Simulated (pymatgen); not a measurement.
# Sm₃Ge₅ with part of its Sm replaced by Pr

Sm₃Ge₅ in the hexagonal space group P6̄2c; a = 6.924 Å and c = 8.491 Å. Kinematic patterns for neutrons of 2.52 Å, with 40 % of the Sm atoms replaced at random by Pr. Each pattern is scaled to its strongest line.

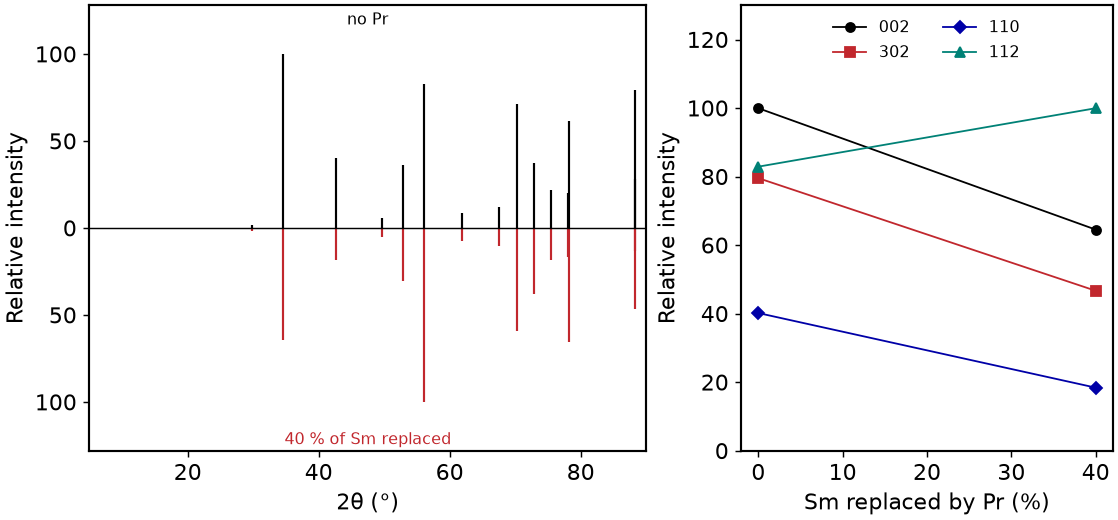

(002) at 34.53° changes most, from 100 % of the strongest line to 65 %. The cell was kept fixed, so the lines stay where they are; in a real solid solution the lattice constants would change too and shift them.

Unless a measurement is named, the values are calculated.

Wall times of the underlying runs (pymatgen, neutron powder pattern, Sm3Ge5): 2 runs, 2.5 to 2.6 s each, on 1 thread of Arm Neoverse N1, shared host.
